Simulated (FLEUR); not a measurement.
# EuS: which magnetic order is lowest, part 2 of 3

Wanted: the moments of EuS and the energy of each order that was tried.

FLEUR MaX-R8.1; PW91 with U = 4.8 eV on Eu f; all-electron FLAPW, Dirac cores, scalar-relativistic bands.

So far, largest spin moment in the muffin-tin sphere (μB): step 2 (run 1 (ferro +)) 6.93.

The database entry behind the starting cell differs from later determinations by our own check (0.1 to 0.3 % short, probably kX units), so it need not match the best structure at ambient conditions.

## 3. Start 2: antiferro q=(0,1/2,1/2) +-

An opposed order shows whether neighbours prefer unlike signs.

This order needs a doubled cell of 4 atoms. The mesh is halved along the doubled vector, so that both cells sample the same points. The k list default-1 (kpts.xml, not shown) is a Γ-centred 6×3×6 mesh.

Contents of inp.xml:

```
<?xml version="1.0" encoding="UTF-8" standalone="no"?>
<fleurInput fleurInputVersion="0.39">
   <comment>
      EuS
   </comment>
   <calculationSetup>
      <cutoffs Kmax="3.6" Gmax="10.8" GmaxXC="10.8" numbands="0"/>
      <scfLoop itmax="130" minDistance="0.0001" maxIterBroyd="15" imix="Anderson" alpha="0.05" precondParam="0.0" spinf="2.0" sdNocoIR="T"/>
      <coreElectrons ctail="T" frcor="F" kcrel="0" coretail_lmax="0"/>
      <xcFunctional name="pw91" relativisticCorrections="F"/>
      <magnetism jspins="2"/>
      <soc l_soc="F" theta="0.0" phi="0.0" spav="F"/>
      <expertModes spex="0" secvar="F"/>
      <geometryOptimization l_f="F" forcealpha="1.0" forcemix="BFGS" epsdisp="0.00001" epsforce="0.00001"/>
      <ldaU l_linMix="F" mixParam="0.05" spinf="1.0"/>
   </calculationSetup>
   <cell>
      <bzIntegration valenceElectrons="46.0" mode="hist" fermiSmearingEnergy="0.00110248">
         <kPointListSelection listName="default-1"/>
         <xi:include xmlns:xi="http://www.w3.org/2001/XInclude" href="kpts.xml"> </xi:include>
      </bzIntegration>
      <xi:include xmlns:xi="http://www.w3.org/2001/XInclude" href="sym.xml"> </xi:include>
      <bulkLattice scale="1.0">
         <bravaisMatrix>
            <row-1>    0.0000000000000000     5.6285492621210995     5.6285492621210995</row-1>
            <row-2>   11.2570985242421990     0.0000000000000000    11.2570985242421990</row-2>
            <row-3>   11.2570985242421990     5.6285492621210995     5.6285492621210995</row-3>
         </bravaisMatrix>
      </bulkLattice>
   </cell>
   <atomSpecies>
      <species name="Europium (7.000" element="Eu" atomicNumber="63">
         <mtSphere radius="2.8" gridPoints="925" logIncrement="0.014"/>
         <atomicCutoffs lmax="10" lnonsphr="8"/>
         <electronConfig flipSpins="F">
            <coreConfig>(1s1/2) (2s1/2) (2p1/2) (2p3/2) (3s1/2) (3p1/2) (3p3/2) (4s1/2) (3d3/2) (3d5/2) (4p1/2) (4p3/2) (4d3/2) (4d5/2)</coreConfig>
            <valenceConfig>(5s1/2) (5p1/2) (5p3/2) (6s1/2) (4f5/2) (4f7/2)</valenceConfig>
            <stateOccupation state="(4f5/2)" spinUp="3.0" spinDown="0.0"/>
            <stateOccupation state="(4f7/2)" spinUp="4.0" spinDown="0.0"/>
         </electronConfig>
         <energyParameters s="6" p="6" d="5" f="4"/>
         <ldaU l="3" U="4.8" J="0.0" l_amf="F"/>
         <lo type="SCLO" l="0" n="5" eDeriv="0"/>
         <lo type="SCLO" l="1" n="5" eDeriv="0"/>
      </species>
      <species name="Europium (-7.000" element="Eu" atomicNumber="63">
         <mtSphere radius="2.8" gridPoints="925" logIncrement="0.014"/>
         <atomicCutoffs lmax="10" lnonsphr="8"/>
         <electronConfig flipSpins="F">
            <coreConfig>(1s1/2) (2s1/2) (2p1/2) (2p3/2) (3s1/2) (3p1/2) (3p3/2) (4s1/2) (3d3/2) (3d5/2) (4p1/2) (4p3/2) (4d3/2) (4d5/2)</coreConfig>
            <valenceConfig>(5s1/2) (5p1/2) (5p3/2) (6s1/2) (4f5/2) (4f7/2)</valenceConfig>
            <stateOccupation state="(4f5/2)" spinUp="0.0" spinDown="3.0"/>
            <stateOccupation state="(4f7/2)" spinUp="0.0" spinDown="4.0"/>
         </electronConfig>
         <energyParameters s="6" p="6" d="5" f="4"/>
         <ldaU l="3" U="4.8" J="0.0" l_amf="F"/>
         <lo type="SCLO" l="0" n="5" eDeriv="0"/>
         <lo type="SCLO" l="1" n="5" eDeriv="0"/>
      </species>
      <species name="Sulfur (S)" element="S" atomicNumber="16">
         <mtSphere radius="2.17" gridPoints="717" logIncrement="0.016"/>
         <atomicCutoffs lmax="8" lnonsphr="6"/>
         <electronConfig flipSpins="F">
            <coreConfig>(1s1/2) (2s1/2) (2p1/2) (2p3/2)</coreConfig>
            <valenceConfig>(3s1/2) (3p1/2) (3p3/2)</valenceConfig>
            <stateOccupation state="(3p1/2)" spinUp="0.666667" spinDown="0.666667"/>
            <stateOccupation state="(3p3/2)" spinUp="1.333333" spinDown="1.333333"/>
         </electronConfig>
         <energyParameters s="3" p="3" d="3" f="4"/>
      </species>
   </atomSpecies>
   <atomGroups>
      <atomGroup species="Europium (7.000">
         <relPos label="                   1">.0000000000 .0000000000 .0000000000</relPos>
         <force calculate="T" relaxXYZ="TTT"/>
      </atomGroup>
      <atomGroup species="Europium (-7.000">
         <relPos label="                   2">.0000000000 1.000/2.000 .0000000000</relPos>
         <force calculate="T" relaxXYZ="TTT"/>
      </atomGroup>
      <atomGroup species="Sulfur (S)">
         <relPos label="                   3">1.000/2.000 .0000000000 1.000/2.000</relPos>
         <force calculate="T" relaxXYZ="TTT"/>
      </atomGroup>
      <atomGroup species="Sulfur (S)">
         <relPos label="                   4">1.000/2.000 1.000/2.000 1.000/2.000</relPos>
         <force calculate="T" relaxXYZ="TTT"/>
      </atomGroup>
   </atomGroups>
   <output dos="F" band="F" slice="F">
      <bandDOS minEnergy="-.5*Htr" maxEnergy="0.5*Htr" sigma="0.015" storeEVData="T"/>
      <plotting iplot="0" polar="F">
         <plot TwoD="T" vec1="  1.0  0.0  0.0" vec2="  0.0  1.0  0.0" vec3="  0.0  0.0  1.0" zero="  0.0  0.0  0.0" file="plot"/>
      </plotting>
      <moessbauerParams electricFieldGradient="F" isomerShift="F" coreHyperfine="F" valenceHyperfine="F"/>
   </output>
</fleurInput>
```

Contents of crystal.txt:

```
EuS
&input film=F cartesian=F /
0.00000000000  2.97850000000  2.97850000000
5.95700000000  0.00000000000  5.95700000000
5.95700000000  2.97850000000  2.97850000000
1.8897261246
1.0 1.0 1.0

4
63 0.00000000000  0.00000000000  0.00000000000 : 7.000
63 0.00000000000  0.50000000000  0.00000000000 : -7.000
16 0.50000000000  0.00000000000  0.50000000000
16 0.50000000000  0.50000000000  0.50000000000

&kpt div1=6 div2=3 div3=6 gamma=T /
```

The run is started by

```bash
> OMP_NUM_THREADS=1 inpgen -f crystal.txt > inpgen.log  # inp.xml is then edited as shown
> OMP_NUM_THREADS=1 mpirun -n 4 fleur_MPI > fleur.log
```

Log:

```text
[banner, memory and clock lines left out]
Welcome to FLEUR        (www.flapw.de)
      MaX-Release 8.1          (www.max-centre.eu)

 ========== k-point set info ==========
 Selected k-point list: default-1
 k-point list type: mesh
 0 x 0 x 0
 Number of k points: 36

 ------------Calculation Setup---------------------------
 Number of PE/node        :            4
 Number of OMP-threads    :            1
 k-points in parallel     :            4
 pe's per k-point         :            1
 No of k-point loops      :            9
 Eigenvalue solver        :       lapack
 Number of basis functions:          601
 Approximate size of matrices (H+S) per k-point:         0.005 GB
 Iteration:     1   Distance:       6.77037887 me/bohr^3
 Iteration:     2   Distance:       5.93330325 me/bohr^3
 Iteration:     3   Distance:       2.93321140 me/bohr^3
 Iteration:     4   Distance:       2.41790001 me/bohr^3
 Iteration:     5   Distance:       1.62543240 me/bohr^3
 Iteration:     6   Distance:       0.38287775 me/bohr^3
 Iteration:     7   Distance:       0.27803981 me/bohr^3
 Iteration:     8   Distance:       0.07402968 me/bohr^3
 Iteration:     9   Distance:       0.03125531 me/bohr^3
 Iteration:    10   Distance:       0.00779411 me/bohr^3
 Iteration:    11   Distance:       0.00592890 me/bohr^3
 Iteration:    12   Distance:       0.00081964 me/bohr^3
 Iteration:    13   Distance:       0.00027617 me/bohr^3
 Iteration:    14   Distance:       0.00022660 me/bohr^3
 Iteration:    15   Distance:       0.00003182 me/bohr^3

 ********************************************************************
 Run finished successfully
 Stop message:
   all done
 ********************************************************************

--- out.xml (last complete iteration) ---
<iteration numberForCurrentRun="   15" overallNumber="   15">
         [... left out ...]
         <bandgap value="0.7345286237" units="eV"/>
         <sumValenceSingleParticleEnergies value="-5.6071542894" units="Htr"/>
         <FermiEnergy value="0.2339320338" units="Htr"/>
         <valenceDensity>
            <mtCharges spin="1">
               <mtCharge atomType="1" total="11.0385416" s="1.0415078" p="2.9371559" d="0.1800168" f="6.8767612"/>
               <mtCharge atomType="2" total="4.1142738" s="1.0337276" p="2.9095379" d="0.1477138" f="0.0201710"/>
               <mtCharge atomType="3" total="2.2530562" s="0.7505399" p="1.4959519" d="0.0056773" f="0.0007050"/>
               <mtCharge atomType="4" total="2.2317052" s="0.7485997" p="1.4743890" d="0.0076096" f="0.0008801"/>
            </mtCharges>
            <mtCharges spin="2">
               <mtCharge atomType="1" total="4.1142738" s="1.0337276" p="2.9095379" d="0.1477138" f="0.0201710"/>
               <mtCharge atomType="2" total="11.0385416" s="1.0415078" p="2.9371559" d="0.1800168" f="6.8767612"/>
               <mtCharge atomType="3" total="2.2317052" s="0.7485997" p="1.4743890" d="0.0076096" f="0.0008801"/>
               <mtCharge atomType="4" total="2.2530562" s="0.7505399" p="1.4959519" d="0.0056773" f="0.0007050"/>
            </mtCharges>
            <spinDependentCharge spin="1" total="23.0000000" interstitial="3.3624231" mtSpheres="19.6375769"/>
            <spinDependentCharge spin="2" total="23.0000000" interstitial="3.3624231" mtSpheres="19.6375769"/>
            <totalCharge value="46.0000000000"/>
         </valenceDensity>
         [... left out ...]
         <magneticMomentsInMTSpheres units="muBohr">
            <globalMagMoment atomType="1" vec="0.00000   0.00000   6.92427"/>
            <localMagMoment atomType="1" vec="0.00000   0.00000   6.92427"/>
            <globalMagMoment atomType="2" vec="0.00000   0.00000  -6.92427"/>
            <localMagMoment atomType="2" vec="0.00000   0.00000  -6.92427"/>
            <globalMagMoment atomType="3" vec="0.00000   0.00000   0.02135"/>
            <localMagMoment atomType="3" vec="0.00000   0.00000   0.02135"/>
            <globalMagMoment atomType="4" vec="0.00000   0.00000  -0.02135"/>
            <localMagMoment atomType="4" vec="0.00000   0.00000  -0.02135"/>
         </magneticMomentsInMTSpheres>
         [... left out ...]
         <totalEnergy value="   -22506.5464090537" units="Htr">
            <sumOfEigenvalues value="   -13796.0456712486">
               <coreElectrons value="-13790.4385169592"/>
               <valenceElectrons value="-5.6071542894"/>
            </sumOfEigenvalues>
            <densityCoulombPotentialIntegral value="-37495.7061617000"/>
            <densityEffectivePotentialIntegral value="-38202.5440966275"/>
            <chargeDenXCDenIntegral value="-541.8341509407"/>
            <FockExchangeEnergyValence value="0.0000000000"/>
            <FockExchangeEnergyCore value="0.0000000000"/>
         [... left out ...]
            <dftUCorrection value="-1.1916983884"/>
            <tkbTimesEntropy value="0.0000000000"/>
            <freeEnergy value="-22506.5464090537"/>
            <extrapolationTo0K value="-22506.5464090537"/>
         </totalEnergy>
         [... left out ...]
         <ldaUDensityMatrixConvergence>
            <distance spin="1" distance="0.000000"/>
            <distance spin="2" distance="0.000000"/>
         </ldaUDensityMatrixConvergence>
         <densityConvergence units="me/bohr^3">
            <chargeDensity spin="1" distance="0.0000176522"/>
            <chargeDensity spin="2" distance="0.0000176522"/>
            <overallChargeDensity distance="0.0000318220"/>
            <spinDensity distance="0.0000152894"/>
         </densityConvergence>
      </iteration>
```

Run time: 65 s. Hardware: 4 MPI ranks of Arm Neoverse V1, shared host; peak memory 0.46 GiB; 4.3 min of CPU time.

Spin moment in the muffin-tin sphere by atom:

```
atom  spin moment in the muffin-tin sphere (μB)
 Eu1                                       6.92
 Eu2                                      -6.92
  S3                                       0.02
  S4                                      -0.02
```

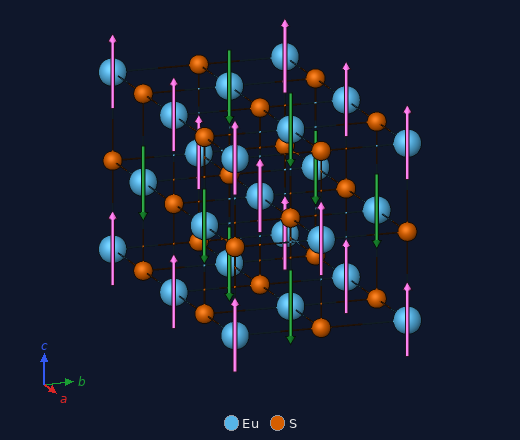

Spin moment in the muffin-tin sphere as arrows, the longest 6.92 μB. Up and down stand for the sign. Arrows give size and sign along the axis of quantisation, drawn up and down the page. The two directions have two colours. 2×1×1 conventional cells are drawn. Some periodic images of atoms are drawn too.

This step gave:

```
free energy                                                       : -612434.3274 eV
program's band gap on this mesh (in a metal only a level spacing) : 0.7345 eV
magnetization                                                     : 0 μB
final state                                                       : antiferromagnetic
```

It lies 7.31 meV a seeded atom over the first start, and its largest moment is 6.92 μB against 6.93 μB.

## 4. Run 3 (antiferro q=(0,0,1/2) +-)

An opposed order shows whether neighbours prefer unlike signs.

The cell is doubled to 4 atoms to hold this order. The mesh is halved along the doubled vector, so that both cells sample the same points. The k list default-1 (kpts.xml, not shown) is a Γ-centred 6×6×3 mesh.

Changes to inp.xml since step 3:

```diff
@@ -25,4 +25,4 @@
             <row-1>    0.0000000000000000     5.6285492621210995     5.6285492621210995</row-1>
-            <row-2>   11.2570985242421990     0.0000000000000000    11.2570985242421990</row-2>
-            <row-3>   11.2570985242421990     5.6285492621210995     5.6285492621210995</row-3>
+            <row-2>    5.6285492621210995     0.0000000000000000     5.6285492621210995</row-2>
+            <row-3>   11.2570985242421990    11.2570985242421990     0.0000000000000000</row-3>
          </bravaisMatrix>
@@ -77,3 +77,3 @@
       <atomGroup species="Europium (-7.000">
-         <relPos label="                   2">.0000000000 1.000/2.000 .0000000000</relPos>
+         <relPos label="                   2">.0000000000 .0000000000 1.000/2.000</relPos>
          <force calculate="T" relaxXYZ="TTT"/>
@@ -81,7 +81,4 @@
       <atomGroup species="Sulfur (S)">
-         <relPos label="                   3">1.000/2.000 .0000000000 1.000/2.000</relPos>
-         <force calculate="T" relaxXYZ="TTT"/>
-      </atomGroup>
-      <atomGroup species="Sulfur (S)">
-         <relPos label="                   4">1.000/2.000 1.000/2.000 1.000/2.000</relPos>
+         <relPos label="                   3">1.000/2.000 1.000/2.000 1.000/4.000</relPos>
+         <relPos label="                   4">1.000/2.000 1.000/2.000 -1.000/4.000</relPos>
          <force calculate="T" relaxXYZ="TTT"/>
```

Contents of crystal.txt:

```
EuS
&input film=F cartesian=F /
0.00000000000  2.97850000000  2.97850000000
2.97850000000  0.00000000000  2.97850000000
5.95700000000  5.95700000000  0.00000000000
1.8897261246
1.0 1.0 1.0

4
63 0.00000000000  0.00000000000  0.00000000000 : 7.000
63 0.00000000000  0.00000000000  0.50000000000 : -7.000
16 0.50000000000  0.50000000000  0.25000000000
16 0.50000000000  0.50000000000  0.75000000000

&kpt div1=6 div2=6 div3=3 gamma=T /
```

Log:

```text
[banner, memory and clock lines left out]
Welcome to FLEUR        (www.flapw.de)
      MaX-Release 8.1          (www.max-centre.eu)

 ========== k-point set info ==========
 Selected k-point list: default-1
 k-point list type: mesh
 0 x 0 x 0
 Number of k points: 36

 [... set-up left out ...]
 Iteration:     1   Distance:       6.76092533 me/bohr^3
 Iteration:     2   Distance:       5.92752673 me/bohr^3
 Iteration:     3   Distance:       2.92647025 me/bohr^3
 Iteration:     4   Distance:       2.40057190 me/bohr^3
 Iteration:     5   Distance:       1.61668075 me/bohr^3
[...]
[... left out ...]
            <freeEnergy value="-22506.5466338837"/>
            <extrapolationTo0K value="-22506.5466338837"/>
         </totalEnergy>
         [... left out ...]
         <ldaUDensityMatrixConvergence>
            <distance spin="1" distance="0.000001"/>
            <distance spin="2" distance="0.000001"/>
         </ldaUDensityMatrixConvergence>
         <densityConvergence units="me/bohr^3">
            <chargeDensity spin="1" distance="0.0000191718"/>
            <chargeDensity spin="2" distance="0.0000191736"/>
            <overallChargeDensity distance="0.0000361722"/>
            <spinDensity distance="0.0000127258"/>
         </densityConvergence>
      </iteration>
```

Wall time 58 s (4 MPI ranks); peak memory 0.43 GiB; 3.8 min of CPU time.

Spin moment in the muffin-tin sphere by atom:

```
atom  spin moment in the muffin-tin sphere (μB)
 Eu1                                       6.93
 Eu2                                      -6.93
  S3                                       0.00
  S4                                       0.00
```

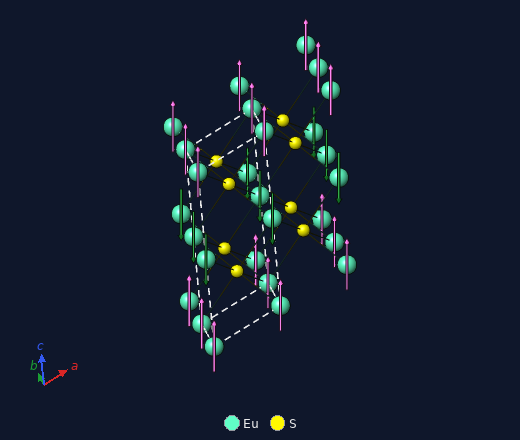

Spin moment in the muffin-tin sphere as arrows, the longest 6.93 μB. Up and down stand for the sign. Arrows give size and sign along the axis of quantisation, drawn up and down the page. The two directions have two colours. Bonds to atoms that aren't drawn are left out. 2×2×1 cells are drawn. Some periodic images of atoms are drawn too.

Read from the output:

```
free energy                                                       : -612434.3335 eV
program's band gap on this mesh (in a metal only a level spacing) : 0.8375 eV
magnetization                                                     : 0 μB
final state                                                       : antiferromagnetic
```

It lies 4.25 meV a seeded atom over the first start, and its largest moment is 6.93 μB against 6.93 μB.

[end of part 2 of 3]

[Logs and program files are shortened in this print: banners, set-up blocks, solver, clock and traceback lines can be left out without a mark of their own.]

[Logs are printed without paths, hosts, clocks, repeated set-up lines and the standing remarks that a program may print on its own settings, such as how far it seeks lower states.]

[Hosts, paths, dates, database ids (printed as entryN), source tags and the programs' standing remarks are cut or masked in the printed files.]

[Where a cell is said to come from a database of computed structures, the database is the Materials Project.]
